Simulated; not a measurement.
**GaPHO (doublet): geometry optimisation**

Where does this start of GaPHO (doublet) end when it is relaxed?

Method: UKS PBE0/def2-TZVP; program: unnamed code, Gaussian basis.

## 1. Where the work starts

4 atoms, charge 0, spin multiplicity 2.

Atoms are counted from 1 here; the program's logs count them from 0.

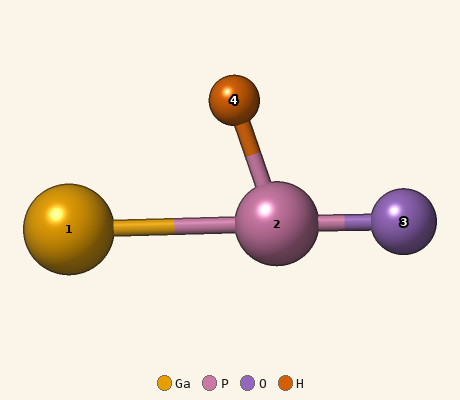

The starting geometry (gallium amber, phosphorus pink, oxygen purple, hydrogen orange); atoms are numbered from 1 in the order of the file.

Geometry (Å):

```tsv
atom	x (Å)	y (Å)	z (Å)
Ga1	-2.0937	-0.3031	-0.0030
P2	0.3416	-0.3709	-0.0014
O3	1.8246	-0.4289	-0.0009
H4	-0.0725	1.1028	0.0052
```

The start was built by rule and, where that kept it together, relaxed with GFN2-xTB. Sticks and bond lists go by distance. No spin-orbit coupling is included. 

## 2. Relaxation

The input, in.yaml:

```yaml
crystal:
  periodic: [false, false, false]
  atoms:
    - {symbol: Ga, position_ang: [-2.093732, -0.303080, -0.002959]}
    - {symbol: P, position_ang: [0.341642, -0.370876, -0.001369]}
    - {symbol: O, position_ang: [1.824639, -0.428888, -0.000856]}
    - {symbol: H, position_ang: [-0.072549, 1.102844, 0.005184]}
basis:
  gaussian: {orbitals: def2-TZVP}
magnetization: {spin_polarized: true, initial_magnetization: 1}
hamiltonian: {xc: pbe0}
relax: {f_tol: 0.004, max_steps: 80}
```

The run is started by

```bash
$ dft run in.yaml --threads 1 --pin off --events-out ev --progress --plain --max-ram 2176MiB
```

The log of the run (excerpt; [...] marks lines left out):

```text
Functional definition: PBE0
  name "PBE0"
  cite "Adamo & Barone, J. Chem. Phys. 110, 6158 (1999) doi:10.1063/1.478522"
  cite "Perdew, Burke & Ernzerhof, Phys. Rev. Lett. 77, 3865 (1996) doi:10.1103/PhysRevLett.77.3865"
  parent pbe
[...]
890 factors; their error is unknown
[...]
mean field -63717.90615069 eV, -2341.5898614899 hartree, gradient 3.0e-5 eV, S^2 0.756402; 0 other end points of the search recorded, 0 dependent functions left out
[...]
reference -63717.90617424 eV, -2341.5898623554 hartree; 28, 27 occupied and 94, 95 virtual orbitals, 890 factors
relax step   1: F+E_penalty+E_count = -63717.90615069 eV  Δ(F+E_penalty+E_count) = +0.000e0 eV  max|allowed force component| = 8.464e-1 eV/Å  Δτ_max = 0.0000 Å  (34 SCF iters, accepted)
[...]
relax step   5: F+E_penalty+E_count = -63717.94540869 eV  Δ(F+E_penalty+E_count) = -1.513e-3 eV  max|allowed force component| = 1.958e-1 eV/Å  Δτ_max = 0.0642 Å  (37 SCF iters, accepted)
[...]
relax step   9: F+E_penalty+E_count = -63717.96983656 eV  Δ(F+E_penalty+E_count) = -1.244e-2 eV  max|allowed force component| = 7.295e-1 eV/Å  Δτ_max = 0.1485 Å  (43 SCF iters, accepted)
[...]
relax step  13: F+E_penalty+E_count = -63717.98954789 eV  Δ(F+E_penalty+E_count) = -2.728e-3 eV  max|allowed force component| = 5.884e-2 eV/Å  Δτ_max = 0.0874 Å  (48 SCF iters, accepted)
[...]
relax step  17: F+E_penalty+E_count = -63717.99089453 eV  Δ(F+E_penalty+E_count) = -1.004e-4 eV  max|allowed force component| = 4.598e-2 eV/Å  Δτ_max = 0.0330 Å  (42 SCF iters, accepted)
[...]
relax step  18: F+E_penalty+E_count = -63717.99092764 eV  Δ(F+E_penalty+E_count) = -3.311e-5 eV  max|allowed force component| = 1.428e-2 eV/Å  Δτ_max = 0.0027 Å  (36 SCF iters, accepted)
[...]
relax step  19: F+E_penalty+E_count = -63717.99093696 eV  Δ(F+E_penalty+E_count) = -9.322e-6 eV  max|allowed force component| = 2.422e-3 eV/Å  Δτ_max = 0.0048 Å  (41 SCF iters, accepted)
890 factors; their error is unknown
[...]
mean field -63717.99093696 eV, -2341.5929773280 hartree, gradient 1.2e-5 eV, S^2 0.767285; 3 other end points of the search recorded, 0 dependent functions left out
[...]
reference -63717.99096177 eV, -2341.5929782395 hartree; 28, 27 occupied and 94, 95 virtual orbitals, 890 factors
Total energy: -63717.99096177 eV, -2341.5929782395 hartree
Atom 0 at    -2.043722    -0.822796     0.067944 Å, force    -0.000063    -0.000133     0.000160 eV/Å
Atom 1 at     0.233668     0.081241    -0.281700 Å, force    -0.001828     0.002266    -0.001070 eV/Å
Atom 2 at     1.437211    -0.723980     0.117124 Å, force     0.002396    -0.002422     0.000921 eV/Å
Atom 3 at     0.372843     1.465535     0.096632 Å, force    -0.000505     0.000289    -0.000011 eV/Å
Dipole moment:    -0.850897     0.166465    -0.036731 e Å
```

It took 3.8 min on 1 thread of Arm Neoverse N1, shared host; peak memory 0.3 GiB.

Along the way:

```tsv
step	energy from step 1 (eV)	largest force component (eV/Å)
1	0.0000	0.8464
2	-0.0360	0.1897
3	-0.0376	0.0304
4	-0.0377	0.0169
5	-0.0393	0.1958
6	-0.0389	1.0946
7	-0.0428	0.3868
8	-0.0512	0.4864
9	-0.0637	0.7295
10	-0.0709	0.3454
11	-0.0778	0.3511
12	-0.0807	0.2773
13	-0.0834	0.0588
14	-0.0839	0.0397
15	-0.0844	0.0139
16	-0.0846	0.0056
17	-0.0847	0.0460
18	-0.0848	0.0143
19	-0.0848	0.0024
```

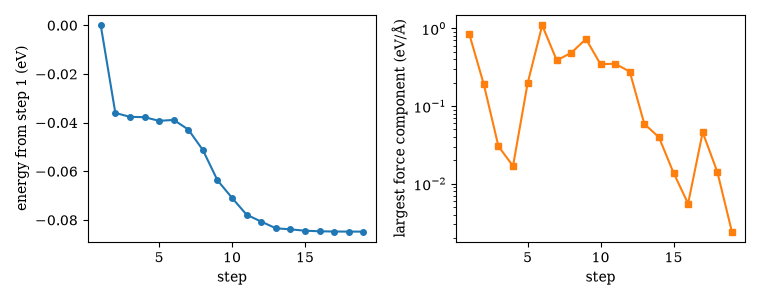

Energy and force, step by step.

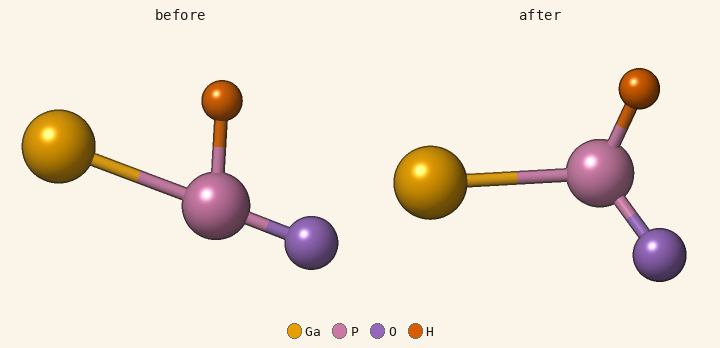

Before and after, at one scale.

Close pairs (by a distance rule), those that changed most:

```tsv
bond	before (Å)	after (Å)	change (Å)
P2–H4	1.531	1.442	-0.089
Ga1–P2	2.436	2.475	+0.039
P2–O3	1.484	1.502	+0.018
```

Mulliken charges at the end point, from the report:

```tsv
atom	value (e)
Ga1	0.29
P2	0.13
O3	-0.46
H4	0.03
```

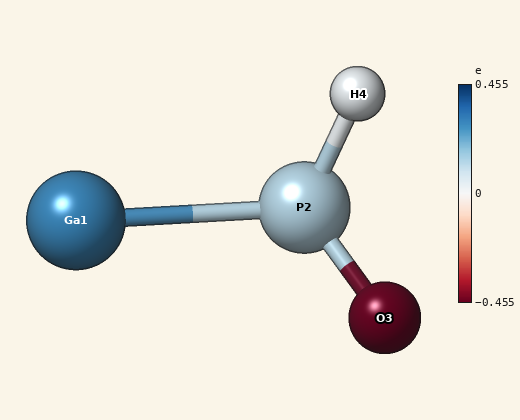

Mulliken charges at the end point, from the report, as colours on the atoms.

At the end: Bond lengths: Ga1–P2 2.475 Å, P2–O3 1.502 Å, P2–H4 1.442 Å. Angles: Ga1–P2–O3 120.3°, Ga1–P2–H4 113.7°, O3–P2–H4 111.6°.

## 3. Results

| quantity | value |
| --- | --- |
| steps | 19 |
| energy gained | 0.085 eV |
| shift from the start (rms) | 0.537 Å |
| total energy | -63717.9910 eV |
| dipole moment | 4.17 D |
| ⟨S²⟩ | 0.767 |

In words: The bonds of the start are those of the end. P2–H4 went from 1.531 to 1.442 Å. No vibrations were run, so this is a stationary point, not a proven minimum, and this spin need not be the ground state's.
